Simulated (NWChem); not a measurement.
# NaI: property calculation (part 1 of 2)

- system: NaI (Sodium Iodide), SMILES [Na][I]
- method: revM06/SBKJC-VDZ, RKS, core potentials sbkjc ecp, COSMO solvent dioxane (NWChem 7.3.0)

The geometry comes from this level: GFN2-xTB.

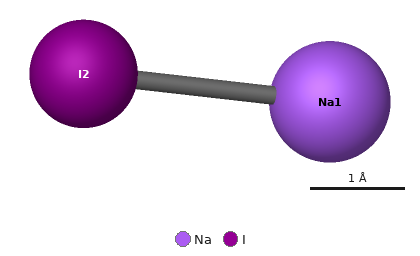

The input geometry (ball-and-stick view, seen at a tilt; atoms are numbered from 1 in the order of the input). Sticks mark near contacts. Bond lengths as drawn: I–Na 2.80 Å.

Input
```
start struct
title "INa"
memory stack 880 mb heap 220 mb global 1100 mb
geometry units angstrom noautosym nocenter noautoz
  Na       0.000000       0.000000       0.000000
  I        0.000000       0.000000       2.803120
end
basis cartesian
  * library "sbkjc vdz ecp"
end
ecp
  Na library "sbkjc ecp"
  I library "sbkjc ecp"
end
cosmo
  dielec 2.2099
end
dft
  xc revm06
  mult 1
  grid medium
  convergence energy 1e-05
  maxiter 200
end
property
  dipole
  esp
  mulliken
  efieldgrad
end
task dft property
```

Hardware: 1 thread of AMD EPYC (Zen 5), 16 GiB of memory available, shared host.

Run as:
```bash
nwchem struct.nw > struct.out
```

Log
```
Northwest Computational Chemistry Package (NWChem) 7.3.0
             --------------------------------------------------------

           Job information
           ---------------

    nwchem branch   = 7.3.0
    use scalapack   = T
    input           = struct.nw
    prefix          = struct.
    data base       = ./struct.db
    status          = startup
    nproc           =        1

           Memory information
           ------------------

    heap     =     28835838 doubles =      220.0 Mbytes
    stack    =    115343355 doubles =      880.0 Mbytes
    global   =    144179200 doubles =     1100.0 Mbytes (distinct from heap & stack)
    total    =    288358393 doubles =     2200.0 Mbytes
    verify   = yes
    hardfail = no

           Directory information
           ---------------------

  0 permanent = .
  0 scratch   = .

                                NWChem Input Module
                                -------------------

                                        INa
                                        ---

 Scaling coordinates for geometry "geometry" by  1.889725989
 (inverse scale =  0.529177249)

                             Geometry "geometry" -> ""
                             -------------------------

 Output coordinates in angstroms (scale by  1.889725989 to convert to a.u.)

  No.       Tag          Charge          X              Y              Z
 ---- ---------------- ---------- -------------- -------------- --------------
    1 Na                  11.0000     0.00000000     0.00000000     0.00000000
    2 I                   53.0000     0.00000000     0.00000000     2.80312000

      Atomic Mass
      -----------

      Na                22.989800
      I                126.900400

 Effective nuclear repulsion energy (a.u.)     110.0596250488

            Nuclear Dipole moment (a.u.)
            ----------------------------
        X                 Y               Z
 ---------------- ---------------- ----------------
     0.0000000000     0.0000000000   280.7478217947

            XYZ format geometry
            -------------------
     2
 geometry
 Na                    0.00000000     0.00000000     0.00000000
 I                     0.00000000     0.00000000     2.80312000

 ==============================================================================
                                internuclear distances
 ------------------------------------------------------------------------------
       center one      |      center two      | atomic units |  angstroms
 ------------------------------------------------------------------------------
    2 I                |   1 Na               |     5.29713  |     2.80312
 ------------------------------------------------------------------------------
                         number of included internuclear distances:          1
 ==============================================================================

 Summary of "ao basis" -> "" (cartesian)
 ------------------------------------------------------------------------------
       Tag                 Description            Shells   Functions and Types
 ---------------- ------------------------------  ------  ---------------------
 *                       sbkjc vdz ecp                on all atoms

                 ECP       "ecp basis" -> "" (cartesian)
                -----
  [basis functions not shown]

                              NWChem Property Module
                              ----------------------

                                        INa

  itol2e modified to match energy
  convergence criterion.

                                 NWChem DFT Module
                                 -----------------

                                        INa

                      Basis "ao basis" -> "ao basis" (cartesian)
                      -----
  [basis functions not shown]

 Summary of "ao basis" -> "ao basis" (cartesian)
 ------------------------------------------------------------------------------
       Tag                 Description            Shells   Functions and Types
 ---------------- ------------------------------  ------  ---------------------
 Na                      sbkjc vdz ecp               4        8   2s2p
 I                       sbkjc vdz ecp               4        8   2s2p

 Summary of "ao basis" -> "ao basis" (cartesian)
 ------------------------------------------------------------------------------
       Tag                 Description            Shells   Functions and Types
 ---------------- ------------------------------  ------  ---------------------
 Na                      sbkjc vdz ecp               4        8   2s2p
 I                       sbkjc vdz ecp               4        8   2s2p

 in cosmo_initialize ...

 solvent parameters
 solvname_short: unkn
 solvname_long:  unknown
 dielec:        2.2099

          ---------------
          -cosmo- solvent
          ---------------
 Cosmo: York-Karplus, doi: 10.1021/jp992097l
 dielectric constant -eps-     =   2.21
 screen = (eps-1)/(eps    )    =   0.54749
 surface charge correction     = lagrangian

   van der Waals surface
 --------------------------

 ---------- ATOMIC COORDINATES (A.U.) ------------ VDWR(ANG.) --
     1    0.00000000    0.00000000    0.00000000     1.755
     2    0.00000000    0.00000000    5.29712871     2.320
 number of segments per atom =         32
 number of   points per atom =         32
 atom (   nspa,  nppa )
 ----------------------
    1 (     28,     0 )       0
    2 (     28,     0 )       0
 number of -cosmo- surface points =       56
 molecular surface =     90.207 angstrom**2
 molecular volume  =     71.740 angstrom**3
 G(cav/disp)       =      1.311 kcal/mol
 -lineq- algorithm             =   0
 -bem- low  level              =   2
 -bem- from -octahedral-
 gaussian surface charge width =   4.50000
 degree of switching           =   1.00000
 switching function tolerance  =   0.00010
 atomic radii =
 --------------
    1  1.000  1.755
    2  7.000  2.320
 ...... end of -cosmo- initialization ......

  Caching 1-el integrals
  itol2e modified to match energy
  convergence criterion.

            General Information
            -------------------
          SCF calculation type: DFT
          Wavefunction type:  closed shell.
          No. of atoms     :     2
          No. of electrons :     8
           Alpha electrons :     4
            Beta electrons :     4
          Charge           :     0
          Spin multiplicity:     1
          Use of symmetry is: off; symmetry adaption is: off
          Maximum number of iterations: 200
          AO basis - number of functions:    16
                     number of shells:     8
          Convergence on energy requested:  1.00D-07
          Convergence on density requested:  1.00D-05
          Convergence on gradient requested:  5.00D-04

              XC Information
              --------------
                       revM06 Method XC Functional
                     Hartree-Fock (Exact) Exchange  0.404
                        revM06 Exchange Functional  1.000
                      revM06 Correlation Potential  1.000

             Grid Information
             ----------------
          Grid used for XC integration:  fine
          Radial quadrature: Mura-Knowles
          Angular quadrature: Lebedev.
          Tag              B.-S. Rad. Rad. Pts. Rad. Cut. Ang. Pts.
          ---              ---------- --------- --------- ---------
          Na                  1.80      123          14.0       770
          I                   1.40      141          13.0       974
          Grid pruning is: on
          Number of quadrature shells:   264
          Spatial weights used:  Erf1

          Convergence Information
          -----------------------
          Convergence aids based upon iterative change in
          total energy or number of iterations.
          Levelshifting, if invoked, occurs when the
          HOMO/LUMO gap drops below (HL_TOL):  1.00D-02
          DIIS, if invoked, will attempt to extrapolate
          using up to (NFOCK): 10 stored Fock matrices.

                    Damping( 0%)  Levelshifting(0.5)       DIIS
                  --------------- ------------------- ---------------
          dE  on:    start            ASAP                start
          dE off:    2 iters        200 iters           200 iters

      Screening Tolerance Information
      -------------------------------
          Density screening/tol_rho:  1.00D-11
          AO Gaussian exp screening on grid/accAOfunc:  16
          CD Gaussian exp screening on grid/accCDfunc:  20
          XC Gaussian exp screening on grid/accXCfunc:  20
          Schwarz screening/accCoul:  1.00D-08

      Superposition of Atomic Density Guess
      -------------------------------------

 Sum of atomic energies:         -13.25872936

      Non-variational initial energy
      ------------------------------

 Total energy =     -11.245682
 1-e energy   =     -21.367141
 2-e energy   =       8.799988
 HOMO         =      -0.356950
 LUMO         =      -0.047416

   Time after variat. SCF:      0.0
   Time prior to 1st pass:      0.0

 Grid_pts file          = ./struct.gridpts.0
 Record size in doubles =  12289        No. of grid_pts per rec  =   3070
 Max. records in memory =     94        Max. recs in file   = *********

           Memory utilization after 1st SCF pass:
           Heap Space remaining (MW):        0.00                 194
          Stack Space remaining (MW):      115.34           115343140

   convergence    iter        energy       DeltaE   RMS-Dens  Diis-err    time
 ---------------- ----- ----------------- --------- --------- ---------  ------
     COSMO gas phase
 d= 0,ls=0.0,diis     1    -11.6457545571 -1.30D+01  4.58D-02  4.16D-02     0.2
 d= 0,ls=0.0,diis     2    -11.6586713615 -1.29D-02  1.45D-02  1.74D-02     0.2
 d= 0,ls=0.0,diis     3    -11.6639995658 -5.33D-03  9.29D-04  1.58D-05     0.3
 d= 0,ls=0.0,diis     4    -11.6640146918 -1.51D-05  2.35D-04  6.73D-07     0.4
 d= 0,ls=0.0,diis     5    -11.6640153738 -6.82D-07  2.84D-05  1.73D-08     0.5
 d= 0,ls=0.0,diis     6    -11.6640153864 -1.26D-08  1.84D-06  7.10D-11     0.6

           Memory utilization after 1st SCF pass:
           Heap Space remaining (MW):        0.00                  18
          Stack Space remaining (MW):      115.34           115343140

   convergence    iter        energy       DeltaE   RMS-Dens  Diis-err    time
 ---------------- ----- ----------------- --------- --------- ---------  ------
     COSMO solvation phase
 d= 0,ls=0.0,diis     1    -11.6942574743 -3.02D-02  1.50D-02  3.86D-03     0.7
 d= 0,ls=0.0,diis     2    -11.6972068599 -2.95D-03  3.78D-03  6.28D-04     0.8
 d= 0,ls=0.0,diis     3    -11.6974254813 -2.19D-04  1.06D-03  4.49D-05     0.9
 d= 0,ls=0.0,diis     4    -11.6974523005 -2.68D-05  1.75D-04  4.42D-07     1.0
 d= 0,ls=0.0,diis     5    -11.6974528009 -5.00D-07  1.34D-05  3.05D-09     1.1
 d= 0,ls=0.0,diis     6    -11.6974528038 -2.97D-09  9.04D-07  1.46D-11     1.2

         Total DFT energy =      -11.697452803822
      One electron energy =      -22.451967773771
           Coulomb energy =       11.645750291531
    Exchange-Corr. energy =       -2.389584404613
 Nuclear repulsion energy =        1.321470626658

             COSMO energy =        0.176878456372

 Numeric. integr. density =        8.000000000503

     Total iterative time =      1.2s

                                   COSMO solvation results
                                   -----------------------

                 gas phase energy =       -11.664015386361
                 sol phase energy =       -11.697452803822
 (electrostatic) solvation energy =         0.033437417461 (   20.98 kcal/mol)

                       DFT Final Molecular Orbital Analysis
                       ------------------------------------
```

Time and hardware: the NWChem run behind this (2 atoms in its input) took 1.7 s of wall time on one thread of AMD EPYC 9R45 (Zen 5). The machine was shared with other jobs, which can slow a run.
